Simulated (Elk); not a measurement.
# CmPt2: which magnetic order is lowest, part 2 of 2

A self-consistent run ends on one state, which hangs on the start. Several orders of CmPt2 are started in Elk and their energies compared.

Elk 11.2.3 (patched build); PBE with U = 4.50 eV, J = 0.50 eV on Cm f; all-electron APW+lo, Dirac cores, scalar-relativistic bands.

So far. Step 2 (Run 1 (ferro ++)): After 28 cycles the largest moment stands at 7.06 μB.

## 3. Order 2, typed as antiferro +-

Another pattern of signs weighs the neighbour shells otherwise.

Input file elk.in:

```
tasks
  0

xctype
  20

rgkmax
  7.0

nempty
  8

swidth
  0.001

reducebf
  0.7

epsengy
  1e-05

maxscl
  150

lmaxi
  3

nxlo
  3

spinpol
  .true.

sppath
  './'

avec
  0.00000000000 7.20458085014 7.20458085014
  7.20458085014 0.00000000000 7.20458085014
  7.20458085014 7.20458085014 0.00000000000

atoms
  2
  'Cm.in'
  2
  0.0000000000 0.0000000000 0.0000000000   0.000000 0.000000 -0.750000
  0.2500000000 0.2500000000 0.2500000000   0.000000 0.000000 0.750000
  'Pt.in'
  4
  0.6250000000 0.6250000000 0.6250000000   0.000000 0.000000 0.000000
  0.1250000000 0.6250000000 0.6250000000   0.000000 0.000000 0.000000
  0.6250000000 0.6250000000 0.1250000000   0.000000 0.000000 0.000000
  0.6250000000 0.1250000000 0.6250000000   0.000000 0.000000 0.000000

ngridk
  6 6 6

dft+u
  1 1
  1 3 0.165372 0.018375
```

The run is started by

```bash
OMP_NUM_THREADS=8 elk
```

Numbers of over 12 decimals in the logs are rounded to 6 here.

Log:

```text
Warning(init1): few empty states an atom for a second variation :    8.000000000
 they are its basis, with spin, DFT+U, afieldc (12 by default), in Hartree-Fock and RDMFT; 30 and more for pressures
Warning(gndstate): core states of species 2 leak from the muffin-tin :   0.6735126659E-03
Warning(gndstate): forces or DFT+U at lmaxo under 8 : 6
  [figures from our tests cut]: type lmaxo 8 and lmaxapw 10

--- INFO.OUT ---
┌─────────────────────────┐
│ Elk code version 11.2.3 │
└─────────────────────────┘

All units are atomic (Hartree, Bohr, etc.)

┌─────────────────────────────────────────────────┐
│ Ground-state run starting from atomic densities │
└─────────────────────────────────────────────────┘

Lattice vectors :
   0.000000000       7.204580850       7.204580850
   7.204580850       0.000000000       7.204580850
   7.204580850       7.204580850       0.000000000

Species : 1 (Cm)
 parameters loaded from : Cm.in
 name : curium
 nuclear charge    :   -96.00000000
 electronic charge :    96.00000000
 atomic mass :    450253.4561
 muffin-tin radius :    3.000000000
 number of radial points in muffin-tin :   1593
 inner part over the whole radius :   0.9921970442E-02
 number on inner part of muffin-tin    :   1148
 approximate nuclear radius :   0.1109296213E-03
 number of mesh points to nuclear radius :    609
 atomic positions (lattice), magnetic fields (Cartesian) :
  1 :   0.37500000  0.37500000  0.37500000    0.00000000  0.00000000 -0.75000000
  2 :  -0.37500000 -0.37500000 -0.37500000    0.00000000  0.00000000  0.75000000

Species : 2 (Pt)
 parameters loaded from : Pt.in
 name : platinum
 nuclear charge    :   -78.00000000
 electronic charge :    78.00000000
 atomic mass :    355605.4401
 muffin-tin radius :    2.522203987
 number of radial points in muffin-tin :   1393
 inner part over the whole radius :   0.9892530136E-02
 number on inner part of muffin-tin    :    997
 approximate nuclear radius :   0.1029052813E-03
 number of mesh points to nuclear radius :    526
 atomic positions (lattice), magnetic fields (Cartesian) :
  1 :   0.00000000  0.00000000  0.00000000    0.00000000  0.00000000  0.00000000
  2 :   0.50000000  0.00000000  0.00000000    0.00000000  0.00000000  0.00000000
  3 :   0.00000000  0.00000000  0.50000000    0.00000000  0.00000000  0.00000000
  4 :   0.00000000  0.50000000  0.00000000    0.00000000  0.00000000  0.00000000

Total number of atoms per unit cell :    6
Total muffin-tin volume :    495.0317850
 ratio of muffin-tin to unit cell volume :   0.6618764535

Spin treatment :
 spin-polarised
 global magnetic field (Cartesian) :    0.000000000       0.000000000       0.000000000
 collinear magnetisation in z-direction

Number of Bravais lattice symmetries :   48
Number of crystal symmetries         :   48
Crystal has inversion symmetry
Real symmetric eigensolver will be used

k-point grid :      6     6     6
k-point offset :    0.000000000       0.000000000       0.000000000
k-point set is reduced with full crystal symmetry group
Total number of k-points :       16

Muffin-tin radius times maximum |G+k| :    7.000000000
 using average radius
Maximum |G+k| for APW functions       :    2.610509072
Maximum (1/2)|G+k|²                   :    3.407378808
Maximum |G| for potential and density :    12.00000000
Constant for pseudocharge density :    9
 order of it for each species :   16  16
 order of it for pair densities of each species (exact exchange by exxq0 0: 16) :   12   8
Radial integration step length :    1

G-vector grid sizes :     40    40    40
Number of G-vectors :    22075

Maximum angular momentum used for
 APW functions            :    8
 outer part of muffin-tin :    6
 inner part of muffin-tin :    3

Number of empty states         :     48
Total number of valence states :    254
Total number of core states    :    348

Third-order local-orbitals added for an l without core states : T
Total number of local-orbitals :    404

Exchange-correlation functional :     20     0     0
 Perdew-Burke-Ernzerhof, Phys. Rev. Lett. 77, 3865 (1996)
 gradient requirement :    1
 generalised gradient approximation (GGA)

DFT+U calculation
 fully localised limit (FLL)
 see Phys. Rev. B 52, R5467 (1995)
 species : 1 (Cm), l = 3, U =   0.16537200, J =   0.01837500

Smearing type :    3
 Fermi-Dirac
Smearing width :   0.1000000000E-02
Effective electronic temperature (K) :    315.7750248

Mixing type :    3
 Broyden mixing, J. Phys. A: Math. Gen. 17, L317 (1984)

Kohn-Sham potential initialised from atomic data

┌──────────────────────────────┐
│ Self-consistent loop started │
└──────────────────────────────┘

┌─────────────────┐
│ Loop number : 1 │
└─────────────────┘

Energies :
 Fermi                       :     0.235862
 sum of occupied eigenvalues :     -85097.332249045
 electron kinetic            :      163396.66272153
 core electron kinetic       :      159745.92272940
 Coulomb                     :     -297452.62159837
 Coulomb potential           :     -245296.99886181
 nuclear-nuclear             :     -12259.564497432
 electron-nuclear            :     -325385.20033716
 Hartree                     :      40192.143236228
 Madelung                    :     -174804.12216746
 xc potential                :     -3196.1926075086
 xc effective B-field        :    -0.849460
 external B-field            :      0.000000
 exchange                    :     -2433.6980595107
 correlation                 :     -31.411313126289
 DFT+U                       :     0.983427
 electron entropic           :    -0.80361680352111E-03
 total energy                :     -136520.08562581
 (external B-field energy excluded from total)

Density of states at Fermi energy :    252.1903992
 (states/Hartree/unit cell)

Estimated indirect band gap :   0.1509059765E-02
 from k-point 16 to k-point 9
Estimated direct band gap   :   0.6379658866E-02
 at k-point 9

Charges :
 core                        :    348.0000000
 valence                     :    156.0000000
 interstitial                :    9.620095268
 muffin-tins (core leakage)
  species : 1 (Cm)
   atom 1                    :    95.07839675     (  0.3798870054E-04)
   atom 2                    :    95.07839675     (  0.3798870054E-04)
  species : 2 (Pt)
   atom 1                    :    76.05577781     (  0.7499548662E-03)
   atom 2                    :    76.05577781     (  0.7499548662E-03)
   atom 3                    :    76.05577781     (  0.7499548662E-03)
   atom 4                    :    76.05577781     (  0.7499548662E-03)
 total in muffin-tins        :    494.3799047
 total calculated charge     :    503.9923786
 total charge                :    504.0000000
 error                       :   0.7621381188E-02

Moments :
 interstitial                :  -0.5262389343E-16
 muffin-tins
  species : 1 (Cm)
   atom 1                    :    6.416690726
   atom 2                    :   -6.416690726
  species : 2 (Pt)
   atom 1                    :   0.1992972219E-21
   atom 2                    :   0.1992972219E-21
   atom 3                    :   0.1992972219E-21
   atom 4                    :   0.1992972219E-21
 total in muffin-tins        :   0.1776357637E-14
 total moment                :   0.1723733743E-14

[... earlier loops left out ...]

┌──────────────────┐
│ Loop number : 22 │
└──────────────────┘

Energies :
 Fermi                       :     0.402657
 sum of occupied eigenvalues :     -85040.474393620
 electron kinetic            :      163436.90773355
 core electron kinetic       :      159750.54181378
 Coulomb                     :     -297490.37093502
 Coulomb potential           :     -245247.74601933
 nuclear-nuclear             :     -12259.564497432
 electron-nuclear            :     -325513.23444670
 Hartree                     :      40282.428009112
 Madelung                    :     -174866.49792536
 xc potential                :     -3228.6167036569
 xc effective B-field        :     -1.019340
 external B-field            :      0.000000
 exchange                    :     -2436.1016149046
 correlation                 :     -31.395976747409
 DFT+U                       :      1.003319
 electron entropic           :    -0.21810531831475E-03
 total energy                :     -136519.95769220
 (external B-field energy excluded from total)

Density of states at Fermi energy :    66.74538926
 (states/Hartree/unit cell)

Estimated indirect band gap :   0.6425735021E-03
 from k-point 16 to k-point 3
Estimated direct band gap   :   0.2437635418E-01
 at k-point 11

Charges :
 core                        :    348.0000000
 valence                     :    156.0000000
 interstitial                :    8.458423218
 muffin-tins (core leakage)
  species : 1 (Cm)
   atom 1                    :    94.40326552     (  0.3578152590E-04)
   atom 2                    :    94.40326552     (  0.3578152590E-04)
  species : 2 (Pt)
   atom 1                    :    76.68376144     (  0.6735126659E-03)
   atom 2                    :    76.68376144     (  0.6735126659E-03)
   atom 3                    :    76.68376144     (  0.6735126659E-03)
   atom 4                    :    76.68376144     (  0.6735126659E-03)
 total in muffin-tins        :    495.5415768
 total calculated charge     :    503.9926227
 total charge                :    504.0000000
 error                       :   0.7377276293E-02

Moments :
 interstitial                :  -0.9550771302E-17
 muffin-tins
  species : 1 (Cm)
   atom 1                    :    6.976735905
   atom 2                    :   -6.976735905
  species : 2 (Pt)
   atom 1                    :   0.3869540240E-21
   atom 2                    :   0.3869540240E-21
   atom 3                    :   0.3869540240E-21
   atom 4                    :   0.3869540240E-21
 total in muffin-tins        :   0.8881799675E-15
 total moment                :   0.8786291962E-15

┌──────────────────────────────┐
│ Self-consistent loop stopped │
└──────────────────────────────┘

Warning : core states of species 2 leak from the muffin-tin :   0.6735126659E-03

Warning : forces or DFT+U at lmaxo under 8 : 6

Wrote STATE.OUT
```

It took 9.6 min on 8 threads of Arm Neoverse N1, shared host; peak memory 1.9 GiB; 66 min of CPU time.

Spin moment in the muffin-tin sphere by atom:

| atom | spin moment in the muffin-tin sphere (μB) |
| --- | --- |
| Cm1 | 6.98 |
| Cm2 | -6.98 |
| Pt3 | 0.00 |
| Pt4 | 0.00 |
| Pt5 | 0.00 |
| Pt6 | 0.00 |

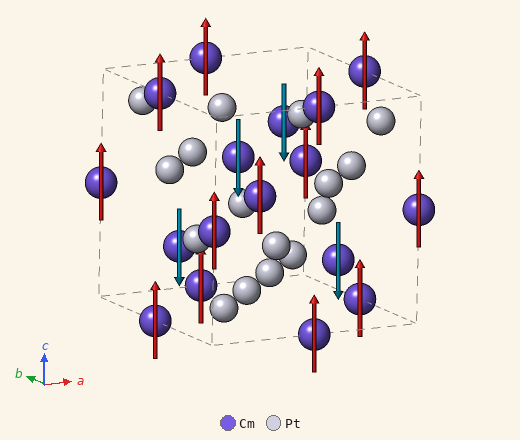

Spin moment in the muffin-tin sphere as arrows, the longest 6.98 μB. Up and down stand for the sign. Arrows give size and sign along the axis of quantisation, drawn up and down the page. The two directions have two colours. Some periodic images of atoms are drawn too.

Numbers from this step:

* density of states at the Fermi level: 2.453 states/eV/cell
* moment between the spheres: 0 μB
* magnetization: 0 μB
* final state: antiferromagnetic

It lies 4.61 meV a seeded atom over the first start, and its largest moment is 6.98 μB against 7.06 μB.

## 4. Start 3: no spin polarisation

A run without seeds gives the energy of the state without moments.

elk.in, as its differences from that of step 3:

```diff
@@ -15,5 +15,2 @@
 
-reducebf
-  0.7
-
 epsengy
@@ -29,5 +26,2 @@
   3
-
-spinpol
-  .true.
 
@@ -45,4 +39,4 @@
   2
-  0.0000000000 0.0000000000 0.0000000000   0.000000 0.000000 -0.750000
-  0.2500000000 0.2500000000 0.2500000000   0.000000 0.000000 0.750000
+  0.0000000000 0.0000000000 0.0000000000   0.000000 0.000000 0.000000
+  0.2500000000 0.2500000000 0.2500000000   0.000000 0.000000 0.000000
   'Pt.in'
```

The run is started by

```bash
OMP_NUM_THREADS=8 elk
```

Log:

```text
Warning(init1): few empty states an atom for a second variation :    8.000000000
 they are its basis, with spin, DFT+U, afieldc (12 by default), in Hartree-Fock and RDMFT; 30 and more for pressures
Warning(gndstate): core states of species 2 leak from the muffin-tin :   0.6730609038E-03
Warning(gndstate): forces or DFT+U at lmaxo under 8 : 6
  [figures from our tests cut]: type lmaxo 8 and lmaxapw 10

--- INFO.OUT ---
┌─────────────────────────┐
│ Elk code version 11.2.3 │
└─────────────────────────┘

[...]
atom 2                    :    76.66663362     (  0.6730609038E-03)
   atom 3                    :    76.66663362     (  0.6730609038E-03)
   atom 4                    :    76.66663362     (  0.6730609038E-03)
 total in muffin-tins        :    495.8288784
 total calculated charge     :    503.9929385
 total charge                :    504.0000000
 error                       :   0.7061502290E-02

┌──────────────────────────────┐
│ Self-consistent loop stopped │
└──────────────────────────────┘

Warning : core states of species 2 leak from the muffin-tin :   0.6730609038E-03

Warning : forces or DFT+U at lmaxo under 8 : 6

Wrote STATE.OUT

[key lines of the parts left out:]
total energy                :     -136519.53425245
```

It took 6.6 min on 8 threads; peak memory 1.1 GiB.

Read from the output:

* density of states at the Fermi level: 6.702 states/eV/cell
* final state: non-magnetic (no spin polarisation)

It lies 5766 meV a seeded atom over the first start.

## 5. Energies of the orders

These are free energies at a smearing of 0.0272 eV, so its entropy term is in the differences. They are divided by the number of seeded atoms, so that cells of unlike size compare.

Orders:

| start | final state | typed order kept | energy over the lowest (meV a seeded atom) | largest sphere moment (μB) | net moment (μB a primitive cell) | DOS at the Fermi level (states/eV a primitive cell) | mesh matched | CPU time (s) |
| --- | --- | --- | --- | --- | --- | --- | --- | --- |
| ferro ++ | ferromagnetic | yes | 0 | 7.058 | 14.33 | 3.026 | yes | 5323 |
| antiferro +- | antiferromagnetic | yes | 4.606 | 6.977 | 0 | 2.453 | yes | 3988 |
| no spin polarisation | non-magnetic | - | 5766 | 0 | 0 | 6.702 | yes | 2599 |

## 6. Outcome

- lowest state found: ferromagnetic (typed ferro ++)
- largest site moment: 7.06 μB
- next state: antiferromagnetic, 4.61 meV a seeded atom higher
- run without spin seeds, over the lowest: 5766 meV a seeded atom

What this shows: The lowest state found is ferromagnetic, reached from the start ferro ++, with moments up to 7.06 μB. The two lowest states lie so close that the mesh, the functional or spin–orbit coupling could swap them. Under a U a spinless open shell is left with part-filled orbitals, which the U penalises, so its energy is no clean measure of what the moments gain. Only 3 starts are shown; other collinear patterns, canted and longer-period orders are not. Open f shells have many stationary orbital fillings, so the state need not be the lowest, and spin-only moments miss the orbital part. Spin–orbit coupling, which these energies lack, is strong in these shells and can change the state in kind.

[Logs and program files are shortened in this print: banners, set-up blocks, solver, clock and traceback lines can be left out without a mark of their own.]

[Logs are printed without paths, hosts, clocks, repeated set-up lines and the standing remarks that a program may print on its own settings, such as how far it seeks lower states.]

[Hosts, paths, dates, database ids (printed as entryN), source tags and the programs' standing remarks are cut or masked in the printed files.]

[Where a cell is said to come from a database of computed structures, the database is the Materials Project.]
